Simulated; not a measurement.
# BaTiO3: convergence and level of theory in optics

How far do the settings move the optical read-outs of BaTiO3? The cell comes from an older database entry, whose edges can differ from later determinations, mostly by under a per cent.

Main program and level: unnamed code; DFT, PBE, plane-wave PAW, default files, scalar-relativistic, independent-particle optical response without local fields.

The database entry behind the starting cell differs from later determinations by our own check (c/a about 0.6 % short), so it need not match the best structure at ambient conditions.

## Step 1: Set-up

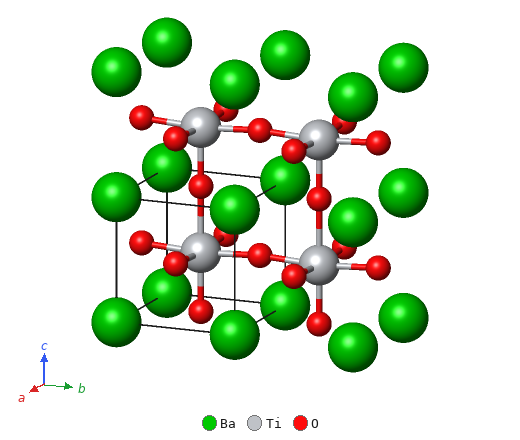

The cell as given, slightly off an axis (barium green, titanium light grey, oxygen red). 1×2×2 cells are drawn. Some periodic images of atoms are drawn too.

## Step 2: Spectrum

With the density converged, the vertical transitions are summed over the zone.

input.yaml

```yaml
crystal:
  lattice:
    - [3.9998, 0.0, 0.0]
    - [0.0, 3.9998, 0.0]
    - [0.0, 0.0, 4.018]
  atoms:
    - { symbol: Ba, position: [0.0, 0.0, 0.0] }
    - { symbol: Ti, position: [0.5, 0.5, 0.49] }
    - { symbol: O, position: [0.0, 0.5, 0.517] }
    - { symbol: O, position: [0.5, 0.0, 0.517] }
    - { symbol: O, position: [0.5, 0.5, 0.019] }
kpoints:
  mp_grid: { grid: [6, 6, 6] }
scf:
  occupations: { method: fixed }
hamiltonian:
  xc: pbe
  pseudopotentials: { kind: paw }
output:
  optics:
    e_range: [0, 20]
    de: 0.05
    sigma: 0.15
    nscf_kmesh: { grid: [6, 6, 6] }
    bands: { spectra_wanted_up_to: 20 }
```

Launch:

```
$ dft run input.yaml --threads 4 --pin off --max-ram 8192MiB --backend cpu --events-out ev --progress --plain --runs-dir out
```

Numbers of over 12 decimals in the logs are rounded to 6 here.

Output:

```text
[...]
Crystal: 5 atoms, lattice volume = 64.282 Å³
Basis set: ecut = 420 eV, 1237 PW (Γ)
Bands: 25, of which v1, the nominal top of the filled ones, is band 20 counted from 1 (19 counted from 0)
[...]
Space group: P4mm (ITA 99), of the structure as read, at distance tolerance 4.0e-5 Å
k-points: 40 of 216 (time reversal used)
[...]
preconditioner: auto → Resta (q_TF=auto, 2.521 Å⁻¹)  ε∞=5.9  [insulator: Δε(μ)=1.818 eV  Ē_g=11.893 eV  n_scr=18 (ndim 8)  ℏωp=26.2 eV  f_vac=0.000  ε∞_Penn≈5.9]
[...]
SCF 1 converged in 10 iterations: F = -10159.578205 eV  dr2 = 1.72e-12
[...]
SCF converged after 10 iterations
Free energy (F): -10159.578205 eV
[...]
Fermi energy:    10.302115 eV
[...]
(head of the table of spectra)
# eps_inf(xx yy zz) = 6.685433 6.685433 6.465782
# eps_inf_bands = all
# eps_inf_summed_bands(xx yy zz) = 6.605685 6.605685 6.386090
# eps_inf_completed(xx yy zz) = 6.685433 6.685433 6.465782
# k_sum = mesh_cells
# eps2_relative_error = 0.0009
# eps_inf_relative_error = 0.0039
# f_sum_n_eff(xx yy zz) = 26.466283 26.466283 26.472164 of n_electrons = 40.000000
# f_sum_n_eff_momentum_only(xx yy zz) = 23.083020 23.083020 23.056071
# n_bands = 56
# n_bands_set_by = photon_energy
# valid_up_to_ev = 26.765883
# evaluated_top_ev = 88.150000
# all_electron_strengths = true
# band_completion = completed
# lanczos_steps = 7
# wanted_up_to_ev = 20.000000
# change_inside_cells = 0.0012 (estimated)
```

It took 19 s on 4 threads of Intel Xeon Platinum 8559C (Emerald Rapids), shared host; peak memory 1.3 GiB; 73 s of CPU time.

Read-outs, printed or worked out from the files:

| Item | Value |
| --- | --- |
| electronic dielectric constant ε∞, mean over x, y and z (by symmetry where fewer were run) | 6.612 |
| absorption onset, first axis (α over 10⁴ cm⁻¹, or the direct gap if that lies higher) | 2.092 eV |
| main peak of Im epsilon, first axis | 4.147 eV |
| centre of weight of the strongest loss peak in the window | 13.37 eV |
| photocurrent from vertical transitions in a film 500 nm thick on a perfect mirror (two passes), AM1.5G, no front reflection, all carriers collected | 12.17 mA/cm² |
| least direct gap on the mesh | 2.088 eV |
| bands summed | 56 |
| spectra valid up to | 26.77 eV |
| program's estimate of the k-sum error in Im epsilon | 0.09 % |
| electrons in the f-sum | 26.47 |

The Im ε has structure finer than the step of the table below, so its rows give means over 1 eV, whole bins alone (the curve runs from 0 to 20 eV). Peaks (eV: height): E ∥ x or y 4.2: 9.58, 7.0: 4.70, 8.8: 5.31, 19.0: 5.04; E ∥ z 4.2: 10.1, 8.8: 5.31, 19.0: 4.92.

The Im ε by photon energy; means over each step:

```csv
photon energy (eV),E ∥ x or y,E ∥ z
1,0,0
2,0.482,0.113
3,4.10,2.72
4,8.14,8.37
5,3.89,4.52
6,2.89,3.21
7,4.29,4.48
8,3.99,4.26
9,4.77,4.98
10,4.41,4.33
11,3.39,3.34
12,2.43,2.43
13,1.16,1.16
14,0.777,0.746
15,0.651,0.634
16,1.30,1.25
17,2.09,2.01
18,3.91,3.95
19,4.36,4.30
```

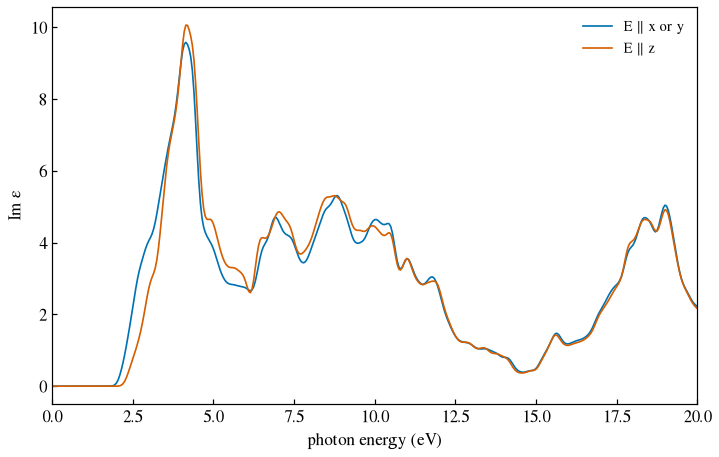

Im ε, plotted against photon energy.

## Step 3: Spin-orbit coupling

Spin-orbit coupling splits p, d and f bands, most on heavy atoms, and doubles the states to solve for.

This step: DFT, PBE, plane-wave PAW, default files, with spin-orbit coupling, independent-particle optical response without local fields.

input.yaml: that of step 2 with these lines changed.

```diff
@@ -17,3 +17,6 @@
   xc: pbe
-  pseudopotentials: { kind: paw }
+  pseudopotentials: { kind: paw_fr }
+magnetization:
+  noncollinear: true
+  spin_orbit: true
 output:
```

Output:

```text
[...]
Crystal: 5 atoms, lattice volume = 64.282 Å³
Basis set: ecut = 420 eV, 1237 PW (Γ)
Bands: 50, of which v1, the nominal top of the filled ones, is band 40 counted from 1 (39 counted from 0)
[...]
k-points: 40 of 216 (time reversal used)
[...]
SCF 1 converged in 13 iterations: F = -10164.412738 eV  dr2 = 7.79e-13
[...]
SCF converged after 13 iterations
Magnetization: |M| = 0.0000 μB,  M = (+0.0000, +0.0000, +0.0000) μB
[...]
Free energy (F): -10164.412738 eV
[...]
Fermi energy:    10.301330 eV
[...]
(head of the table of spectra)
# eps_inf(xx yy zz) = 6.686342 6.686342 6.466487
# eps_inf_bands = all
# eps_inf_summed_bands(xx yy zz) = 6.604762 6.604762 6.384824
# eps_inf_completed(xx yy zz) = 6.686342 6.686342 6.466487
# k_sum = mesh_cells
# eps2_relative_error = 0.0008
# eps_inf_relative_error = 0.0039
# f_sum_n_eff(xx yy zz) = 26.373863 26.373863 26.377152 of n_electrons = 40.000000
# f_sum_n_eff_momentum_only(xx yy zz) = 22.996611 22.996611 22.967227
# n_bands = 111
# n_bands_set_by = photon_energy
# valid_up_to_ev = 26.775751
# evaluated_top_ev = 88.150000
# all_electron_strengths = true
# band_completion = completed
# lanczos_steps = 7
# wanted_up_to_ev = 20.000000
# change_inside_cells = 0.0012 (estimated)
```

Wall time 2.8 min (4 threads); peak memory 3 GiB.

Numbers from this step:

- electronic dielectric constant ε∞, mean over x, y and z (by symmetry where fewer were run): 6.613
- absorption onset, first axis (α over 10⁴ cm⁻¹, or the direct gap if that lies higher): 2.082 eV
- main peak of Im epsilon, first axis: 4.157 eV
- centre of weight of the strongest loss peak in the window: 13.26 eV
- photocurrent from vertical transitions in a film 500 nm thick on a perfect mirror (two passes), AM1.5G, no front reflection, all carriers collected: 12.76 mA/cm²
- least direct gap on the mesh: 2.041 eV
- bands summed: 111
- spectra valid up to: 26.78 eV
- program's estimate of the k-sum error in Im epsilon: 0.08 %
- electrons in the f-sum: 26.37

The Im ε, E ∥ x or y has structure finer than the step of the table below, so its rows give means over 1 eV, whole bins alone (the curve runs from 0 to 20 eV). Peaks (eV: height): base run 4.2: 9.58, 7.0: 4.70, 8.8: 5.31, 19.0: 5.04; spin-orbit coupling 4.2: 9.65, 7.0: 4.69, 8.8: 5.34, 18.4: 4.03.

The runs together, line E ∥ x or y. Im ε, E ∥ x or y against photon energy; means over each step:

```csv
photon energy (eV),base run,spin-orbit coupling
1,0,0
2,0.482,0.490
3,4.10,4.09
4,8.14,8.14
5,3.89,3.89
6,2.89,2.90
7,4.29,4.27
8,3.99,3.99
9,4.77,4.77
10,4.41,4.41
11,3.39,3.43
12,2.43,2.44
13,1.16,1.10
14,0.777,0.791
15,0.651,0.888
16,1.30,1.31
17,2.09,2.06
18,3.91,3.84
19,4.36,3.25
```

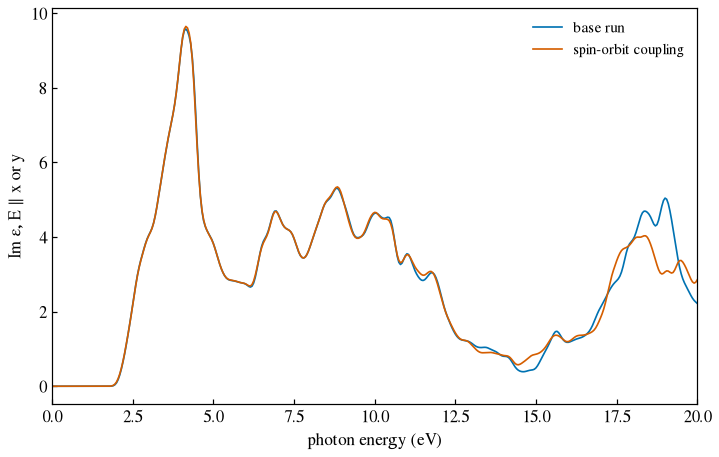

Im ε, E ∥ x or y, plotted against photon energy.

ε∞ stays at 6.61, the least direct gap goes from 2.09 to 2.04 eV, the onset goes from 2.09 to 2.08 eV and the main peak goes from 4.15 to 4.16 eV, at 8.6 times the base run's time.

## Step 4: Results

```
electronic dielectric constant ε∞, mean over x, y and z (by symmetry where fewer were run) (independent particles)                                  : 6.61
absorption onset, first axis (α over 10⁴ cm⁻¹, or the direct gap if that lies higher)                                                               : 2.09 eV
main peak of Im epsilon, first axis                                                                                                                 : 4.15 eV
centre of weight of the strongest loss peak in the window, first axis                                                                               : 13.4 eV
photocurrent from vertical transitions in a film 500 nm thick on a perfect mirror (two passes), AM1.5G, no front reflection, all carriers collected : 12.2 mA/cm²
```

In words: ε∞ changes by under 1 % in “spin-orbit coupling”. Absorption passes 10⁴ cm⁻¹ from the direct gap on, 2.09 eV, inside the visible range. Excitons and phonon-assisted transitions are missing, and so are local fields; PBE gaps are as a rule too small, which pulls the onset down and ε∞ up. In the base run ε includes the program's bounded estimate of what the bands above those summed add. Spin-orbit coupling is left out of the base run although heavy atoms are present.

[Logs are printed without paths, hosts, clocks, repeated set-up lines and the standing remarks that a program may print on its own settings, such as how far it seeks lower states.]

[Hosts, paths, dates, database ids (printed as entryN), source tags and the programs' standing remarks are cut or masked in the printed files.]
